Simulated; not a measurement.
# Bis(diethylamino)silane (BDEAS) (C8H22N2Si): single points with varied inputs

Aim: run bis(diethylamino)silane (BDEAS) (C8H22N2Si) under a spread of inputs, and see what each costs and gives.

Program: an electronic-structure code, Gaussian basis. Level of theory: the settings change from run to run. These are calculated values, not measurements.

### 1 The relaxed structure

The geometry comes from an earlier relaxation with PBE0-D4 in a triple-zeta def2 set; it is a stationary point, not always the lowest conformer.

SMILES `CCN(CC)[SiH2]N(CC)CC`, 33 atoms, charge 0, spin multiplicity 1.

Atoms are counted from 1 here; the program's logs count them from 0.

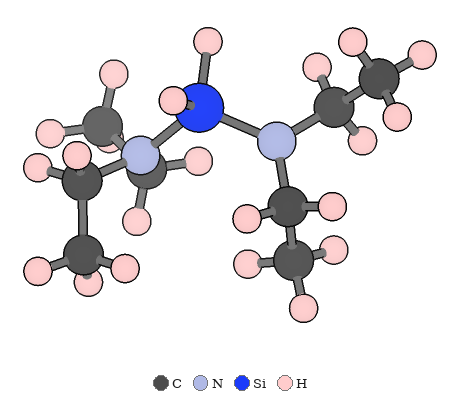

The geometry (carbon dark grey, nitrogen light blue, silicon blue, hydrogen pink).

### 2 PBE/def2-TZVP

Set apart from the defaults: charge +1, multiplicity 2, restricted open-shell orbitals, atoms shaken by 0.03 Å, a grid of angular degree 23.

Input file in.yaml:

```yaml
crystal:
  periodic: [false, false, false]
  atoms:
    - {symbol: C, position_ang: [-0.935672, -0.745511, -2.194741]}
    - {symbol: C, position_ang: [-0.374887, 0.604537, -1.938383]}
    - {symbol: N, position_ang: [-0.698908, 1.145759, -0.664392]}
    - {symbol: C, position_ang: [-2.005003, 1.779340, -0.592780]}
    - {symbol: C, position_ang: [-2.040441, 3.164169, -1.259494]}
    - {symbol: Si, position_ang: [0.401631, 1.127908, 0.601832]}
    - {symbol: N, position_ang: [0.968966, -0.525155, 1.018285]}
    - {symbol: C, position_ang: [2.350242, -0.898686, 0.961217]}
    - {symbol: C, position_ang: [2.670173, -1.832462, -0.142638]}
    - {symbol: C, position_ang: [-0.055972, -1.434058, 1.500154]}
    - {symbol: C, position_ang: [-0.018728, -1.668834, 2.973276]}
    - {symbol: H, position_ang: [-0.704653, -1.185336, -3.215975]}
    - {symbol: H, position_ang: [-2.051598, -0.750951, -2.176999]}
    - {symbol: H, position_ang: [-0.635055, -1.540333, -1.510297]}
    - {symbol: H, position_ang: [0.741214, 0.465429, -1.973705]}
    - {symbol: H, position_ang: [-0.569380, 1.229997, -2.802911]}
    - {symbol: H, position_ang: [-2.737873, 1.113608, -1.017310]}
    - {symbol: H, position_ang: [-2.258495, 1.889584, 0.466436]}
    - {symbol: H, position_ang: [-1.795330, 3.123722, -2.246163]}
    - {symbol: H, position_ang: [-3.075060, 3.559611, -1.160628]}
    - {symbol: H, position_ang: [-1.337404, 3.814787, -0.732471]}
    - {symbol: H, position_ang: [1.711157, 1.784394, 0.358311]}
    - {symbol: H, position_ang: [-0.307940, 1.791476, 1.791761]}
    - {symbol: H, position_ang: [2.594641, -1.368332, 1.923218]}
    - {symbol: H, position_ang: [2.998659, 0.023295, 0.883332]}
    - {symbol: H, position_ang: [2.058222, -2.776434, -0.086661]}
    - {symbol: H, position_ang: [2.483522, -1.423217, -1.063548]}
    - {symbol: H, position_ang: [3.706769, -2.206123, -0.096480]}
    - {symbol: H, position_ang: [-1.028976, -1.087009, 1.189644]}
    - {symbol: H, position_ang: [0.116938, -2.398478, 0.993187]}
    - {symbol: H, position_ang: [-0.808487, -2.407908, 3.308870]}
    - {symbol: H, position_ang: [0.977420, -1.991696, 3.331791]}
    - {symbol: H, position_ang: [-0.241534, -0.667126, 3.558970]}
basis:
  gaussian: {orbitals: def2-TZVP, final_grid: {core_spheres: 8, valence_spheres: 7, degree: 23}}
total_charge: 1
magnetization: {spin_polarized: false, initial_magnetization: 1}
hamiltonian: {xc: {name: PBE}}
```

Command:

```console
$ dft run in.yaml --threads 11 --pin off --events-out ev --progress --plain --max-ram 110592MiB --backend cuda --devices 0, --max-vram 75GiB
```

Log:

```text
Functional definition: PBE
  name "PBE"
  cite "Perdew, Burke & Ernzerhof, Phys. Rev. Lett. 77, 3865 (1996) doi:10.1103/PhysRevLett.77.3865"
  parent pbe
  parameter kappa = 0.804
  parameter beta = 0.06672455060314922
  exchange = pbe_x(kappa = kappa, mu = beta*pi^2/3)
  correlation = pbe_c(beta = beta)
2970 factors; their error is unknown
mean field evaluation 1: about -19431.8028 eV, gradient 1.5e2 eV
mean field evaluation 2: about -19133.5710 eV, gradient 3.5e2 eV
mean field evaluation 4: about -19480.5174 eV, gradient 6.1e1 eV
mean field evaluation 8: about -19489.1241 eV, gradient 1.8e1 eV
mean field evaluation 16: about -19490.1239 eV, gradient 6.7e0 eV
mean field evaluation 32: about -19489.9024 eV, gradient 7.2e-5 eV
mean field evaluation 64: about -19467.9245 eV, gradient 5.1e1 eV
mean field -19490.19704733 eV, -716.2515305592 hartree, gradient 2.2e-5 eV, S^2 0.750000; 3 other end points of the search recorded, 0 dependent functions left out
reference -19490.19710825 eV, -716.2515327983 hartree; 49, 48 occupied and 430, 431 virtual orbitals, 2970 factors
Total energy: -19490.19710825 eV, -716.2515327983 hartree
```

Wall time 6.5 s (1 × H100 with 11 threads of AMD EPYC 7R13, shared host); peak host memory 1.3 GiB.

### 3 wPBEh/def2-mTZVP

This run has unrestricted orbitals, the search for lower states set to light.

Input file in.yaml:

```yaml
crystal:
  periodic: [false, false, false]
  atoms:
    - {symbol: C, position_ang: [-0.974635, -0.774251, -2.202329]}
    - {symbol: C, position_ang: [-0.345523, 0.585842, -1.943164]}
    - {symbol: N, position_ang: [-0.698758, 1.159249, -0.659091]}
    - {symbol: C, position_ang: [-1.997855, 1.790705, -0.572623]}
    - {symbol: C, position_ang: [-2.066635, 3.163725, -1.224732]}
    - {symbol: Si, position_ang: [0.433920, 1.115226, 0.625693]}
    - {symbol: N, position_ang: [0.949350, -0.472956, 1.018326]}
    - {symbol: C, position_ang: [2.329954, -0.905693, 0.995127]}
    - {symbol: C, position_ang: [2.653263, -1.863385, -0.142234]}
    - {symbol: C, position_ang: [-0.025112, -1.441721, 1.480317]}
    - {symbol: C, position_ang: [-0.028346, -1.641705, 2.988456]}
    - {symbol: H, position_ang: [-0.701744, -1.146353, -3.193601]}
    - {symbol: H, position_ang: [-2.065115, -0.723908, -2.155931]}
    - {symbol: H, position_ang: [-0.636668, -1.497876, -1.458041]}
    - {symbol: H, position_ang: [0.744898, 0.487785, -1.993769]}
    - {symbol: H, position_ang: [-0.615634, 1.278803, -2.750193]}
    - {symbol: H, position_ang: [-2.758726, 1.136041, -1.018524]}
    - {symbol: H, position_ang: [-2.263948, 1.885228, 0.484178]}
    - {symbol: H, position_ang: [-1.802885, 3.120661, -2.284140]}
    - {symbol: H, position_ang: [-3.076632, 3.576402, -1.152289]}
    - {symbol: H, position_ang: [-1.376802, 3.855107, -0.735136]}
    - {symbol: H, position_ang: [1.707432, 1.823686, 0.308726]}
    - {symbol: H, position_ang: [-0.285998, 1.795024, 1.742745]}
    - {symbol: H, position_ang: [2.598934, -1.372299, 1.952171]}
    - {symbol: H, position_ang: [2.964537, -0.019618, 0.907171]}
    - {symbol: H, position_ang: [2.044505, -2.769315, -0.094926]}
    - {symbol: H, position_ang: [2.471957, -1.387753, -1.109163]}
    - {symbol: H, position_ang: [3.702068, -2.169495, -0.102035]}
    - {symbol: H, position_ang: [-1.017658, -1.108857, 1.157021]}
    - {symbol: H, position_ang: [0.134960, -2.406315, 0.981157]}
    - {symbol: H, position_ang: [-0.782225, -2.378103, 3.279329]}
    - {symbol: H, position_ang: [0.939087, -1.999569, 3.348026]}
    - {symbol: H, position_ang: [-0.250364, -0.702212, 3.499780]}
basis:
  gaussian: {orbitals: def2-mTZVP}
magnetization: {spin_polarized: true, initial_magnetization: 0}
hamiltonian: {xc: {name: wPBEh}}
scf: {lower_state_search: light}
output: {forces: true}
```

Same command.

Log, cut to the lines that bear on the results:

```text
Functional definition: wPBEh
  name "wPBEh"
  cite "Heyd, Scuseria & Ernzerhof, J. Chem. Phys. 118, 8207 (2003) doi:10.1063/1.1564060"
  cite "Krukau, Vydrov, Izmaylov & Scuseria, J. Chem. Phys. 125, 224106 (2006) doi:10.1063/1.2404663"
  cite "Heyd & Scuseria, J. Chem. Phys. 120, 7274 (2004) doi:10.1063/1.1668634"
  cite "Ernzerhof & Perdew, J. Chem. Phys. 109, 3313 (1998) doi:10.1063/1.476928"
  cite "Perdew, Burke & Ernzerhof, Phys. Rev. Lett. 77, 3865 (1996) doi:10.1103/PhysRevLett.77.3865"
  parent pbe
[...]
2701 factors; integrals over basis functions are off by at most 1.1e-3 eV
243 factors; integrals over basis functions are off by at most 2.4e-7 eV
[...]
mean field -19500.92359292 eV, -716.6457238392 hartree, gradient 8.6e-5 eV, S^2 0.000000; 0 other end points of the search recorded, 0 dependent functions left out
[...]
Atom 23 at     2.598934    -1.372299     1.952171 Å, force     0.017731     0.009060    -0.012043 eV/Å
Atom 24 at     2.964537    -0.019618     0.907171 Å, force     0.022815    -0.036085     0.007357 eV/Å
Atom 25 at     2.044505    -2.769315    -0.094926 Å, force     0.020919    -0.001264    -0.012977 eV/Å
Atom 26 at     2.471957    -1.387753    -1.109163 Å, force     0.006659    -0.012814     0.006617 eV/Å
Atom 27 at     3.702068    -2.169495    -0.102035 Å, force     0.001806    -0.006757    -0.008743 eV/Å
Atom 28 at    -1.017658    -1.108857     1.157021 Å, force     0.001817    -0.031635     0.010022 eV/Å
Atom 29 at     0.134960    -2.406315     0.981157 Å, force    -0.020578     0.005307     0.015518 eV/Å
Atom 30 at    -0.782225    -2.378103     3.279329 Å, force     0.000691     0.000245     0.011572 eV/Å
Atom 31 at     0.939087    -1.999569     3.348026 Å, force    -0.017840    -0.002249     0.014866 eV/Å
Atom 32 at    -0.250364    -0.702212     3.499780 Å, force     0.003039    -0.014642     0.005186 eV/Å
Dipole moment:    -0.067829    -0.172840    -0.087167 e Å
```

Wall time 2.9 s (1 × H100 with 11 threads of AMD EPYC 7R13, shared host); peak host memory 1.1 GiB.

Largest force 0.262 eV/Å, dipole 0.99 D, ⟨S²⟩ 0.000.

### 4 B97M-V/6-31G*

This run has finite nuclei, high accuracy, the search for lower states set to off.

Changes to in.yaml since step 3:

```diff
@@ -37,6 +37,6 @@
 basis:
-  gaussian: {orbitals: def2-mTZVP}
-magnetization: {spin_polarized: true, initial_magnetization: 0}
-hamiltonian: {xc: {name: wPBEh}}
-scf: {lower_state_search: light}
+  gaussian: {orbitals: "6-31G*", nuclear_model: gaussian}
+hamiltonian: {xc: {name: B97M-V}}
+accuracy: high
+scf: {lower_state_search: off}
 output: {forces: true}
```

Command:

```console
$ dft run in.yaml --threads 11 --pin off --events-out ev --progress --plain --max-ram 110592MiB --backend cpu
```

Log, cut to the lines that bear on the results:

```text
Functional definition: B97M-V
  name "B97M-V"
  cite "Mardirossian & Head-Gordon, J. Chem. Phys. 142, 074111 (2015) doi:10.1063/1.4907719"
  cite "Becke, J. Chem. Phys. 107, 8554 (1997) doi:10.1063/1.475007"
  cite "Vydrov & Van Voorhis, J. Chem. Phys. 133, 244103 (2010) doi:10.1063/1.3521275"
  # Of w^i u^j: cxij and so on, Table III.
[...]
  gx(w, u) = cx00 + cx01*u + cx02*u^2 + (cx10 + cx11*u)*w
  gss(w, u) = css00 + css02*u^2 + css10*w + (css32*w^3 + css42*w^4)*u^2
  gos(w, u) = cos00 + cos01*u + cos03*u^3 + cos10*w + cos32*w^3*u^2
[...]
      + integral(e_c_pw_mod_opposite_spin*gos(b97_w_opposite, b97_u_opposite)) + vv10(b, c)
[...]
5439 factors; integrals over basis functions are off by at most 1.7e-8 eV
[...]
mean field -19511.01147788 eV, -717.0164467736 hartree, gradient 3.2e-8 eV, S^2 0.000000; 0 other end points of the search recorded, 0 dependent functions left out
[...]
Atom 25 at     2.044505    -2.769315    -0.094926 Å, force    -0.003874    -0.007409    -0.016438 eV/Å
Atom 26 at     2.471957    -1.387753    -1.109163 Å, force    -0.018112     0.008376    -0.023127 eV/Å
Atom 27 at     3.702068    -2.169495    -0.102035 Å, force    -0.001841    -0.008021    -0.011204 eV/Å
Atom 28 at    -1.017658    -1.108857     1.157021 Å, force    -0.001916     0.010908    -0.030493 eV/Å
Atom 29 at     0.134960    -2.406315     0.981157 Å, force     0.003224    -0.019443    -0.023171 eV/Å
Atom 30 at    -0.782225    -2.378103     3.279329 Å, force     0.005068     0.000058     0.012890 eV/Å
Atom 31 at     0.939087    -1.999569     3.348026 Å, force     0.000454     0.005911     0.012183 eV/Å
Atom 32 at    -0.250364    -0.702212     3.499780 Å, force     0.008575     0.004543     0.005766 eV/Å
Dipole moment:    -0.076233    -0.191862    -0.101173 e Å
Checks for a lower state left out: stability, starts, cluster_reference, orbital_swaps, neighbouring_geometries, increment
```

It took 24 s on 11 threads of AMD EPYC 7R13, shared host; peak memory 1.6 GiB.

Largest force 0.173 eV/Å, dipole 1.10 D.

### 5 LC-wPBE/aug-pcseg-2

Options: the search for lower states set to full.

Changes to in.yaml since step 4:

```diff
@@ -37,6 +37,5 @@
 basis:
-  gaussian: {orbitals: "6-31G*", nuclear_model: gaussian}
-hamiltonian: {xc: {name: B97M-V}}
-accuracy: high
-scf: {lower_state_search: off}
+  gaussian: {orbitals: aug-pcseg-2}
+hamiltonian: {xc: {name: LC-wPBE}}
+scf: {lower_state_search: full}
 output: {forces: true}
```

Command:

```console
$ dft run in.yaml --threads 11 --pin off --events-out ev --progress --plain --max-ram 110592MiB --backend cuda --devices 0, --max-vram 75GiB
```

Log, cut to the lines that bear on the results:

```text
Functional definition: LC-wPBE
  name "LC-wPBE"
  cite "Vydrov & Scuseria, J. Chem. Phys. 125, 234109 (2006) doi:10.1063/1.2409292"
  cite "Heyd & Scuseria, J. Chem. Phys. 120, 7274 (2004) doi:10.1063/1.1668634"
  cite "Ernzerhof & Perdew, J. Chem. Phys. 109, 3313 (1998) doi:10.1063/1.476928"
  cite "Perdew, Burke & Ernzerhof, Phys. Rev. Lett. 77, 3865 (1996) doi:10.1103/PhysRevLett.77.3865"
  parent pbe
[...]
3680 factors; their error is unknown
2090 factors; integrals over basis functions are off by at most 2.0e-5 eV
[...]
mean field -19509.75348822 eV, -716.9702165061 hartree, gradient 3.6e-5 eV, S^2 0.000000; 0 other end points of the search recorded, 2 dependent functions left out
[...]
reference -19509.75348823 eV, -716.9702165067 hartree; 49, 49 occupied and 965, 965 virtual orbitals, 3680 factors
Total energy: -19509.75348823 eV, -716.9702165067 hartree
[...]
Atom 23 at     2.598934    -1.372299     1.952171 Å, force    -0.028479     0.043795    -0.086774 eV/Å
Atom 24 at     2.964537    -0.019618     0.907171 Å, force    -0.035603    -0.074656     0.006621 eV/Å
Atom 25 at     2.044505    -2.769315    -0.094926 Å, force     0.051796     0.072405     0.000826 eV/Å
Atom 26 at     2.471957    -1.387753    -1.109163 Å, force     0.018289    -0.037106     0.079620 eV/Å
Atom 27 at     3.702068    -2.169495    -0.102035 Å, force    -0.080933     0.026100    -0.005692 eV/Å
Atom 28 at    -1.017658    -1.108857     1.157021 Å, force     0.067281    -0.028863     0.034202 eV/Å
Atom 29 at     0.134960    -2.406315     0.981157 Å, force    -0.010659     0.089199     0.052061 eV/Å
Atom 30 at    -0.782225    -2.378103     3.279329 Å, force     0.057246     0.060119    -0.021597 eV/Å
Atom 31 at     0.939087    -1.999569     3.348026 Å, force    -0.078466     0.026652    -0.030295 eV/Å
Atom 32 at    -0.250364    -0.702212     3.499780 Å, force     0.015485    -0.069483    -0.041152 eV/Å
Dipole moment:    -0.070489    -0.180990    -0.094106 e Å
```

Run time: 13 s. Hardware: 1 × H100 with 11 threads of AMD EPYC 7R13, shared host; peak host memory 3.3 GiB.

Largest force 0.104 eV/Å, dipole 1.04 D.

### 6 wB97X-V/6-31G

Set apart from the defaults: the search for lower states set to light.

Changes to in.yaml since step 5:

```diff
@@ -37,5 +37,5 @@
 basis:
-  gaussian: {orbitals: aug-pcseg-2}
-hamiltonian: {xc: {name: LC-wPBE}}
-scf: {lower_state_search: full}
+  gaussian: {orbitals: 6-31G}
+hamiltonian: {xc: {name: wB97X-V}}
+scf: {lower_state_search: light}
 output: {forces: true}
```

Command:

```console
$ dft run in.yaml --threads 11 --pin off --events-out ev --progress --plain --max-ram 110592MiB --backend cpu
```

Log, cut to the lines that bear on the results:

```text
Functional definition: wB97X-V
  name "wB97X-V"
  cite "Mardirossian & Head-Gordon, Phys. Chem. Chem. Phys. 16, 9904 (2014) doi:10.1039/C3CP54374A"
  cite "Becke, J. Chem. Phys. 107, 8554 (1997) doi:10.1063/1.475007"
  cite "Vydrov & Van Voorhis, J. Chem. Phys. 133, 244103 (2010) doi:10.1063/1.3521275"
[...]
      + integral(e_c_pw_opposite_spin*poly(b97_u_opposite, cos0, cos1)) + vv10(b, c)
2124 factors; integrals over basis functions are off by at most 1.7e-4 eV
718 factors; integrals over basis functions are off by at most 3.7e-6 eV
[...]
mean field -19504.63361934 eV, -716.7820647952 hartree, gradient 1.7e-5 eV, S^2 0.000000; 0 other end points of the search recorded, 0 dependent functions left out
[...]
reference -19504.63361714 eV, -716.7820647144 hartree; 49, 49 occupied and 98, 98 virtual orbitals, 2124 factors
Total energy: -19504.63361714 eV, -716.7820647144 hartree
[...]
Atom 23 at     2.598934    -1.372299     1.952171 Å, force     0.024396    -0.070153     0.138665 eV/Å
Atom 24 at     2.964537    -0.019618     0.907171 Å, force     0.128628     0.119945    -0.011493 eV/Å
Atom 25 at     2.044505    -2.769315    -0.094926 Å, force    -0.104079    -0.124907     0.010832 eV/Å
Atom 26 at     2.471957    -1.387753    -1.109163 Å, force    -0.043329     0.084306    -0.138271 eV/Å
Atom 27 at     3.702068    -2.169495    -0.102035 Å, force     0.153596    -0.049082    -0.007139 eV/Å
Atom 28 at    -1.017658    -1.108857     1.157021 Å, force    -0.168123     0.028420    -0.060852 eV/Å
Atom 29 at     0.134960    -2.406315     0.981157 Å, force     0.034298    -0.130732    -0.070340 eV/Å
Atom 30 at    -0.782225    -2.378103     3.279329 Å, force    -0.108499    -0.098806     0.054626 eV/Å
Atom 31 at     0.939087    -1.999569     3.348026 Å, force     0.145981    -0.043174     0.048192 eV/Å
Atom 32 at    -0.250364    -0.702212     3.499780 Å, force    -0.026118     0.146752     0.068177 eV/Å
Dipole moment:    -0.058701    -0.148313    -0.074492 e Å
```

Run time: 6 s. Hardware: 11 threads of AMD EPYC 7R13, shared host; peak memory 0.99 GiB.

Largest force 1.358 eV/Å, dipole 0.85 D.

### 7 PBEsol/def2-SVP

Options: coordinates scaled by 1.12, a grid of angular degree 11, D3(BJ) with three-body dispersion.

Input file in.yaml:

```yaml
crystal:
  periodic: [false, false, false]
  atoms:
    - {symbol: C, position_ang: [-1.091591, -0.867161, -2.466609]}
    - {symbol: C, position_ang: [-0.386986, 0.656143, -2.176344]}
    - {symbol: N, position_ang: [-0.782608, 1.298359, -0.738182]}
    - {symbol: C, position_ang: [-2.237597, 2.005590, -0.641338]}
    - {symbol: C, position_ang: [-2.314631, 3.543372, -1.371700]}
    - {symbol: Si, position_ang: [0.485991, 1.249053, 0.700776]}
    - {symbol: N, position_ang: [1.063271, -0.529711, 1.140525]}
    - {symbol: C, position_ang: [2.609548, -1.014376, 1.114542]}
    - {symbol: C, position_ang: [2.971655, -2.086992, -0.159302]}
    - {symbol: C, position_ang: [-0.028126, -1.614727, 1.657955]}
    - {symbol: C, position_ang: [-0.031748, -1.838710, 3.347071]}
    - {symbol: H, position_ang: [-0.785953, -1.283915, -3.576833]}
    - {symbol: H, position_ang: [-2.312929, -0.810777, -2.414642]}
    - {symbol: H, position_ang: [-0.713068, -1.677621, -1.633006]}
    - {symbol: H, position_ang: [0.834285, 0.546319, -2.233022]}
    - {symbol: H, position_ang: [-0.689510, 1.432259, -3.080216]}
    - {symbol: H, position_ang: [-3.089773, 1.272366, -1.140747]}
    - {symbol: H, position_ang: [-2.535622, 2.111455, 0.542280]}
    - {symbol: H, position_ang: [-2.019231, 3.495140, -2.558237]}
    - {symbol: H, position_ang: [-3.445828, 4.005570, -1.290564]}
    - {symbol: H, position_ang: [-1.542019, 4.317720, -0.823352]}
    - {symbol: H, position_ang: [1.912324, 2.042529, 0.345773]}
    - {symbol: H, position_ang: [-0.320318, 2.010427, 1.951874]}
    - {symbol: H, position_ang: [2.910806, -1.536975, 2.186432]}
    - {symbol: H, position_ang: [3.320281, -0.021972, 1.016032]}
    - {symbol: H, position_ang: [2.289845, -3.101632, -0.106317]}
    - {symbol: H, position_ang: [2.768591, -1.554283, -1.242262]}
    - {symbol: H, position_ang: [4.146316, -2.429834, -0.114279]}
    - {symbol: H, position_ang: [-1.139776, -1.241920, 1.295864]}
    - {symbol: H, position_ang: [0.151155, -2.695073, 1.098895]}
    - {symbol: H, position_ang: [-0.876092, -2.663476, 3.672849]}
    - {symbol: H, position_ang: [1.051777, -2.239517, 3.749789]}
    - {symbol: H, position_ang: [-0.280408, -0.786477, 3.919753]}
basis:
  gaussian: {orbitals: def2-SVP, final_grid: {core_spheres: 5, valence_spheres: 4, degree: 11}}
hamiltonian: {xc: {name: PBEsol}, dispersion: d3bjatm}
```

The command is unchanged.

Log:

```text
Functional definition: PBEsol
  name "PBEsol"
  cite "Perdew et al., Phys. Rev. Lett. 100, 136406 (2008) doi:10.1103/PhysRevLett.100.136406"
  cite "Perdew, Burke & Ernzerhof, Phys. Rev. Lett. 77, 3865 (1996) doi:10.1103/PhysRevLett.77.3865"
  parent pbesol
  exchange = pbesol_x
  correlation = pbesol_c
3080 factors; their error is unknown
mean field evaluation 1: about -19389.2850 eV, gradient 9.1e1 eV
mean field evaluation 2: about -19296.6383 eV, gradient 2.0e2 eV
mean field evaluation 4: about -19410.9440 eV, gradient 1.6e1 eV
mean field evaluation 8: about -19411.5816 eV, gradient 5.3e-1 eV
mean field evaluation 16: about -19411.3683 eV, gradient 5.8e-2 eV
mean field -19411.36831805 eV, -713.3546281902 hartree, gradient 7.5e-5 eV, S^2 0.000000; 0 other end points of the search recorded, 0 dependent functions left out
reference -19411.36833178 eV, -713.3546286950 hartree; 49, 49 occupied and 219, 219 virtual orbitals, 3080 factors
Total energy: -19411.73498528 eV, -713.3681029625 hartree
```

It took 1.2 s on 11 threads of AMD EPYC 7R13, shared host; peak memory 0.52 GiB.

(Continued in part 2 of 2.)
